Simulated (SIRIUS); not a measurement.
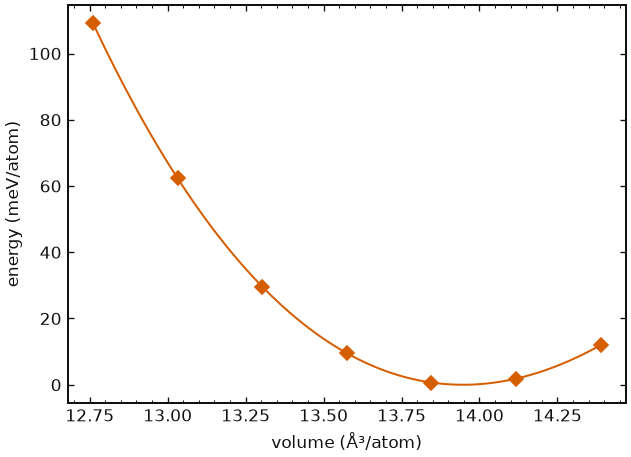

The figure shows the energy against volume for Ru, space group P6_3/mmc (No. 194).

Structure:
```
Ru
1.0
     2.70580    0.00000    0.00000
    -1.35290    2.34329    0.00000
     0.00000    0.00000    4.28190
Ru
2
Cartesian
  1.3529 0.7811 3.2114
  0.0000 1.5622 1.0705
```

How it was computed, with SIRIUS 7.10.0: plane-wave DFT, no spin polarisation; energies at scaled volumes of the given cell, shape and fractions fixed, counted from the fit's minimum, third-order Birch-Murnaghan fit. Level: RPBE.

| setting | value |
| --- | --- |
| k mesh | 5×5×3 |
| occupations | Fermi–Dirac |
| smearing width | 0.05 eV |
| potentials | dojo sr pbe 0.4.1 standard |
| wave cutoff | 1152 eV |
| density cutoff | 4606 eV |

This calculation gives: equilibrium volume 13.95 Å³/atom and bulk modulus 292 GPa.

Now the level changes from RPBE to PBE. What happens?

The equilibrium volume falls from 13.95 to 13.76 Å³/atom (−1.4 %) and the bulk modulus rises from 292 to 308 GPa (+5.5 %).

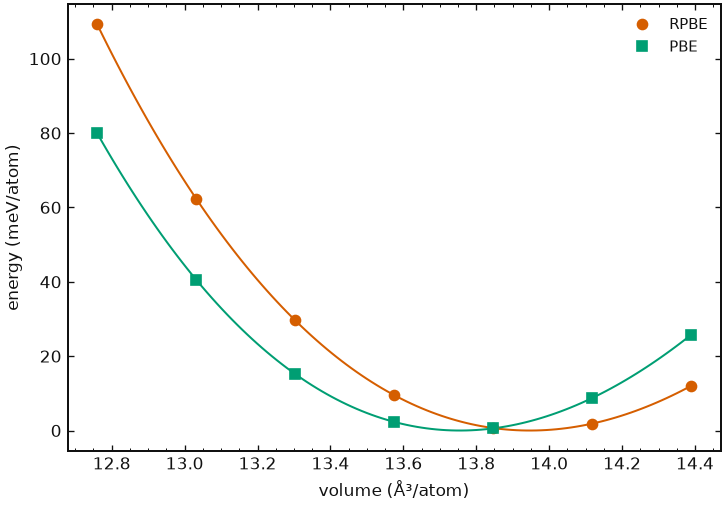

The two results together.

For both, limits of the calculation: coarse k mesh; shape and atomic fractions are frozen while scaling, which makes layered, chain and framework solids too stiff.

V0 and the bulk modulus come from third-order Birch–Murnaghan fits.

Run times: of two timed runs behind this (inputs of 2 atoms), the shorter needed 90 s of wall time and the longer 98 s, on one thread of Arm Neoverse V1. The hosts were shared with other jobs.
